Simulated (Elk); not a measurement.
# How all numerical settings together moves the magnetism of CrPdO2, part 2 of 2

One start of CrPdO2 is run at each rung of all numerical settings together.

Elk 11.2.3 (patched build); PBE with U = 3.00 eV, J = 0.90 eV on Cr d (around mean field); all-electron APW+lo, Dirac cores, scalar-relativistic bands.

So far, largest spin moment in the muffin-tin sphere (μB): step 2 (rung 1 (rgkmax 5, mesh 4×4×4), start ferro +) 0.814.

## 3. Rung 2 (rgkmax 6, mesh 6×6×6), start ferro + (continued)

Spin moment in the muffin-tin sphere by atom:

```
atom  spin moment in the muffin-tin sphere (μB)
 Cr1                                       2.56
 Pd2                                       0.09
  O3                                       0.07
  O4                                       0.07
```

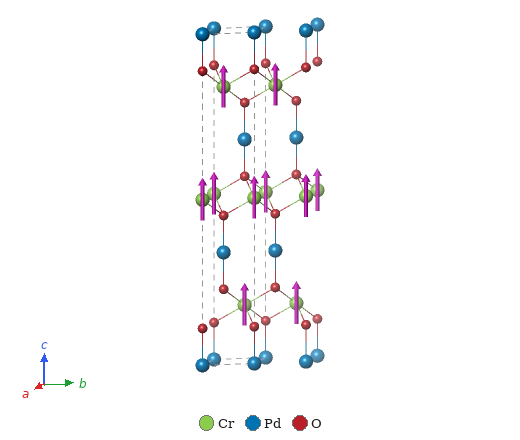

Spin moment in the muffin-tin sphere as arrows, the longest 2.56 μB. Up and down stand for the sign. Arrows give size and sign along the axis of quantisation, drawn up and down the page. 1×2×1 conventional cells are drawn. Some periodic images of atoms are drawn too.

Numbers from this step:

| Property | Result |
| --- | --- |
| magnetization | 2.990 μB |
| final state | ferromagnetic |

The largest moment moves by +1.74 μB from rung 1, at 3.9 times its CPU time.

## 4. Rung 3 (rgkmax 7, mesh 8×8×8), start ferro +

elk.in reads:

```
tasks
  0

xctype
  20

rgkmax
  7.0

nempty
  10

swidth
  0.003

reducebf
  0.6

epsengy
  1e-05

maxscl
  100

lmaxi
  2

lmaxapw
  8

lmaxo
  6

gmaxvr
  12.0

spinpol
  .true.

sppath
  './'

avec
  2.78178322832 1.60606329560 11.37501297425
  -2.78178322832 1.60606329560 11.37501297425
  0.00000000000 -3.21212659139 11.37501297425

atoms
  3
  'Cr.in'
  1
  0.5000000000 0.5000000000 0.5000000000   0.000000 0.000000 -0.300000
  'Pd.in'
  1
  0.0000000000 0.0000000000 0.0000000000   0.000000 0.000000 0.000000
  'O.in'
  2
  0.8886740900 0.8886740900 0.8886740900   0.000000 0.000000 0.000000
  0.1113259100 0.1113259100 0.1113259100   0.000000 0.000000 0.000000

ngridk
  8 8 8

dft+u
  2 1
  1 2 0.110248 0.033074
```

Command:

```bash
$ OMP_NUM_THREADS=2 elk
```

Numbers of over 12 decimals in the logs are rounded to 6 here.

What it wrote:

```text
Warning(init1): few empty states an atom for a second variation :    10.00000000
 they are its basis, with spin, DFT+U, afieldc (12 by default), in Hartree-Fock and RDMFT; 30 and more for pressures
Warning(gndstate): forces or DFT+U at lmaxo under 8 : 6
  [figures from our tests cut]: type lmaxo 8 and lmaxapw 10

--- INFO.OUT ---
┌─────────────────────────┐
│ Elk code version 11.2.3 │
└─────────────────────────┘

All units are atomic (Hartree, Bohr, etc.)

┌─────────────────────────────────────────────────┐
[...]
error                       :   0.4175889129E-02

Moments :
 interstitial                :   0.1850181959
 muffin-tins
  species : 1 (Cr)
   atom 1                    :    2.560743011
  species : 2 (Pd)
   atom 1                    :   0.2906157902E-01
  species : 3 (O)
   atom 1                    :   0.6976439057E-01
   atom 2                    :   0.6976439057E-01
 total in muffin-tins        :    2.729333371
 total moment                :    2.914351567

┌──────────────────────────────┐
│ Self-consistent loop stopped │
└──────────────────────────────┘

Warning : forces or DFT+U at lmaxo under 8 : 6

Wrote STATE.OUT

[key lines of the parts left out:]
total energy                :     -6248.5142293617
```

The job ended after 7.5 min (2 threads of Arm Neoverse V2, shared host; peak memory 0.26 GiB; 15 min of CPU time).

Read from the output:

| Quantity | Value |
| --- | --- |
| magnetization | 2.914 μB |
| final state | ferromagnetic |
| largest moment | 2.561 μB |

The largest moment is that of rung 2, at 3.0 times its CPU time.

## 5. Rung 4 (rgkmax 8, mesh 10×10×10), start ferro +

elk.in, as its differences from that of step 4:

```diff
@@ -7,6 +7,6 @@
 rgkmax
-  7.0
+  8.0
 
 nempty
-  10
+  16
 
@@ -28,9 +28,9 @@
 lmaxapw
+  10
+
+lmaxo
   8
 
-lmaxo
-  6
-
 gmaxvr
-  12.0
+  16.0
 
@@ -61,3 +61,3 @@
 ngridk
-  8 8 8
+  10 10 10
```

Command:

```bash
$ OMP_NUM_THREADS=2 elk
```

What it wrote:

```text
┌─────────────────────────┐
│ Elk code version 11.2.3 │
└─────────────────────────┘

All units are atomic (Hartree, Bohr, etc.)

┌─────────────────────────────────────────────────┐
│ Ground-state run starting from atomic densities │
└─────────────────────────────────────────────────┘

Lattice vectors :
   2.781783228       1.606063296       11.37501297
  -2.781783228       1.606063296       11.37501297
   0.000000000      -3.212126591       11.37501297

Species : 1 (Cr)
 muffin-tin radius :    2.242876965
[...]
total charge                :    86.00000000
 error                       :   0.8966318666E-03

Moments :
 interstitial                :   0.1766249543
 muffin-tins
  species : 1 (Cr)
   atom 1                    :    2.557593202
  species : 2 (Pd)
   atom 1                    :  -0.3178494059E-02
  species : 3 (O)
   atom 1                    :   0.7307311471E-01
   atom 2                    :   0.7307311471E-01
 total in muffin-tins        :    2.700560938
 total moment                :    2.877185892

┌──────────────────────────────┐
│ Self-consistent loop stopped │
└──────────────────────────────┘

Wrote STATE.OUT

[key lines of the parts left out:]
total energy                :     -6248.5338144319
```

The job ended after 37 min (2 threads; peak memory 0.45 GiB).

Numbers from this step:

```yaml
magnetization: 2.877 μB
final_state: ferromagnetic
largest_moment: 2.558 μB
```

The largest moment is that of rung 3, at 4.9 times its CPU time.

## 6. Side by side

Ladder, by row:

```csv
rung,rgkmax,mesh,empty states an atom,state from the first start,"moment, first (μB)",CPU time (s)
1,5,4x4x4,4,ferromagnetic,0.8139,75.77
2,6,6x6x6,6,ferromagnetic,2.558,294.3
3,7,8x8x8,10,ferromagnetic,2.561,882
4,8,10x10x10,16,ferromagnetic,2.558,4290
```

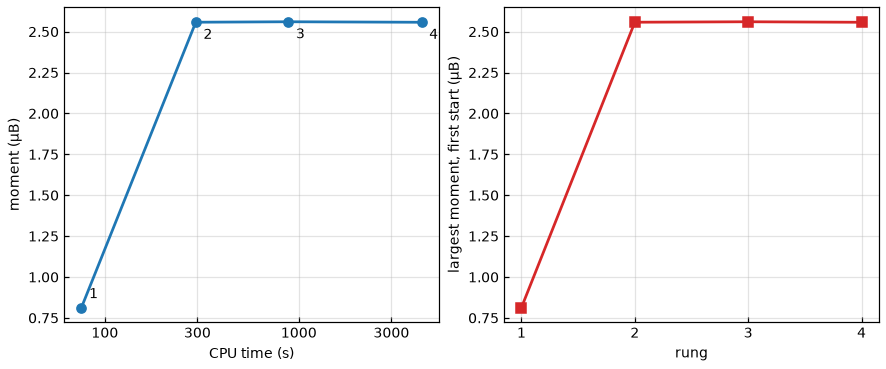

Result against cost, rungs numbered as in the table, and the moment by rung.

## 7. Outcome

| Item | Value |
| --- | --- |
| range of the moment in the table, first start | 0.814 to 2.56 μB |
| range of CPU time | 76 s to 72 min |
| first rung from which all stay within 0.03 μB of the last | 2 |

What this shows: From rung 2 on the result stays within 0.0032 μB of the last rung, inside the margin of 0.03 μB set for it, at 6.9 % of the last rung's cost. Only the parallel start was run, so no other order was compared. The net moment is no whole number, as in a metal, where a U can create or inflate moments that the crystal lacks. With a GGA and lmaxo under 10 this build's totals carry angular errors that reach some ten meV an atom in oxides, so smaller differences are in doubt.

[Logs and program files are shortened in this print: banners, set-up blocks, solver, clock and traceback lines can be left out without a mark of their own.]

[Logs are printed without paths, hosts, clocks, repeated set-up lines and the standing remarks that a program may print on its own settings, such as how far it seeks lower states.]

[Hosts, paths, dates, database ids (printed as entryN), source tags and the programs' standing remarks are cut or masked in the printed files.]

[Where a cell is said to come from a database of computed structures, the database is the Materials Project.]
